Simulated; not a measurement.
# CdS: crystal structure

Greenockite (CdS) in the hexagonal space group P6₃mc, a = 4.165 Å and c = 6.767 Å. This is the relaxed structure, by r²SCAN.

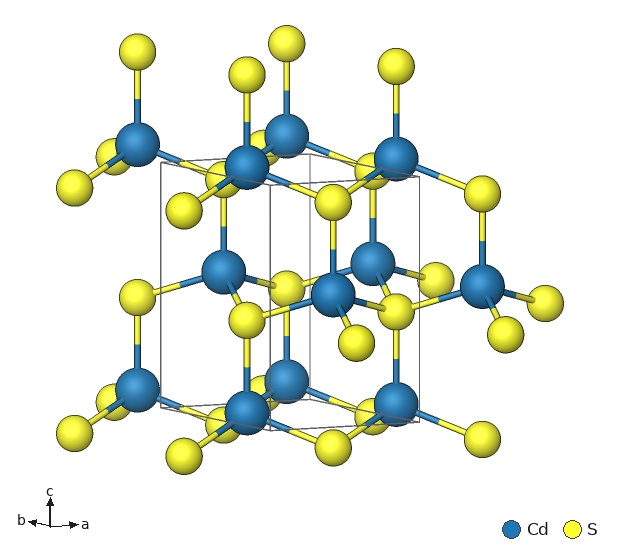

Thin lines mark the conventional cell. Atoms beyond the cell are drawn where they complete the neighbours of those inside.

**How many S atoms surround each Cd, and how are they arranged?** Four S, at the corners of a regular tetrahedron, 2.54–2.55 Å away.

**And seen from S: to which atoms is it bound?** To four Cd.

**Which formula do these two numbers give?** Each Cd has 4 bonds to S and each S has 4 to Cd, so there is 4/4 = 1 S for each Cd: CdS.

Run time: 9.4 s on 8 threads of Arm Neoverse V2, shared host (cell relaxation, r2SCAN, CdS, 4 atoms, k-mesh 6×6×4, cutoff 500 eV).
